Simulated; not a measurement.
# Ti5Al15B: the cost of one run

Computed with an electronic-structure code (DFT PBE, scalar-relativistic, plane waves, PAW, unless a step's input says otherwise).

1 further run of the same task is left out (set aside as unsound or not needed).

## (1) The structure to begin with

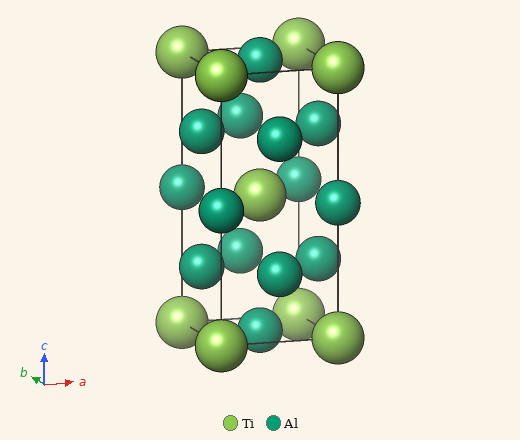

The starting structure, seen slightly off an axis (titanium green, aluminium teal). Atoms on the faces are drawn again on the opposite ones. The cell drawn here is the conventional one.

Coordinates:

```cif
data_structure
_symmetry_space_group_name_H-M 'I4/mmm'
_symmetry_Int_Tables_number 139
_cell_length_a 3.8453
_cell_length_b 3.8453
_cell_length_c 8.6228
_cell_angle_alpha 90.000
_cell_angle_beta 90.000
_cell_angle_gamma 90.000
_cell_volume 127.50
loop_
_atom_site_label
_atom_site_type_symbol
_atom_site_symmetry_multiplicity
_atom_site_Wyckoff_symbol
_atom_site_fract_x
_atom_site_fract_y
_atom_site_fract_z
_atom_site_occupancy
Ti1 Ti 2 a 0.00000 0.00000 0.00000 1
Al1 Al 2 b 0.50000 0.50000 0.00000 1
Al2 Al 4 d 0.00000 0.50000 0.25000 1
```

It goes back to an entry of the Materials Project, which need not be the stable form.

This cell was relaxed beforehand with the same method: volume 15.94 Å³/atom, gap on the mesh none (metal).

## (2) Relaxing the first end

The supercell's rows are 0 -1 -2; 1 -1 1; -2 0 -1 in vectors of the relaxed cell. Atom 21 is the B that will move.

input.yaml reads:

```yaml
crystal:
  lattice:
    - [-5.7680202884, -1.9226734295, 4.311404796]
    - [-1.9226734295, 5.7680202884, -4.311404796]
    - [1.9226734295, -5.7680202884, -4.311404796]
  atoms:
    - { symbol: Ti, position: [0.4, 0.6, 0.8] }
    - { symbol: Ti, position: [0.0, 0.0, 0.0] }
    - { symbol: Ti, position: [0.2, 0.8, 0.4] }
    - { symbol: Ti, position: [0.8, 0.2, 0.6] }
    - { symbol: Ti, position: [0.6, 0.4, 0.2] }
    - { symbol: Al, position: [0.8, 0.7, 0.1] }
    - { symbol: Al, position: [0.4, 0.1, 0.3] }
    - { symbol: Al, position: [0.6, 0.9, 0.7] }
    - { symbol: Al, position: [0.2, 0.3, 0.9] }
    - { symbol: Al, position: [1.0, 0.5, 0.5] }
    - { symbol: Al, position: [0.7, 0.05, 0.15] }
    - { symbol: Al, position: [0.3, 0.45, 0.35] }
    - { symbol: Al, position: [0.5, 0.25, 0.75] }
    - { symbol: Al, position: [0.1, 0.65, 0.95] }
    - { symbol: Al, position: [0.9, 0.85, 0.55] }
    - { symbol: Al, position: [0.5, 0.75, 0.25] }
    - { symbol: Al, position: [0.1, 0.15, 0.45] }
    - { symbol: Al, position: [0.3, 0.95, 0.85] }
    - { symbol: Al, position: [0.9, 0.35, 0.05] }
    - { symbol: Al, position: [0.7, 0.55, 0.65] }
    - { symbol: B, position: [0.6792575293, 0.7817787359, 0.8923961699] }
basis:
  ecutwfc: 420
  xc_grid: 2
kpoints:
  mp_grid: { grid: [4, 4, 4], shift: [0.5, 0.5, 0.5] }
hamiltonian:
  xc: pbe
scf:
  occupations: { method: gaussian, width: 0.1 }
output:
  forces: true
  stress: false
  eigenvalues: true
  write_density: true
  write_potential: true
  elf: true
  volumetric_format: npy
relax:
  adjacent_minimum: "off"
  f_tol: 0.02
  max_steps: 60
```

On the command line:

```
$ dft run input.yaml --threads 4 --pin off --max-ram 10240MiB --backend cpu --events-out ev --progress --plain --runs-dir out
```

What time and memory should one allow on 4 threads of Oxide Virtual Turin-like (Zen 5), shared host?

About 87 s, with a peak of 1.3 GiB.
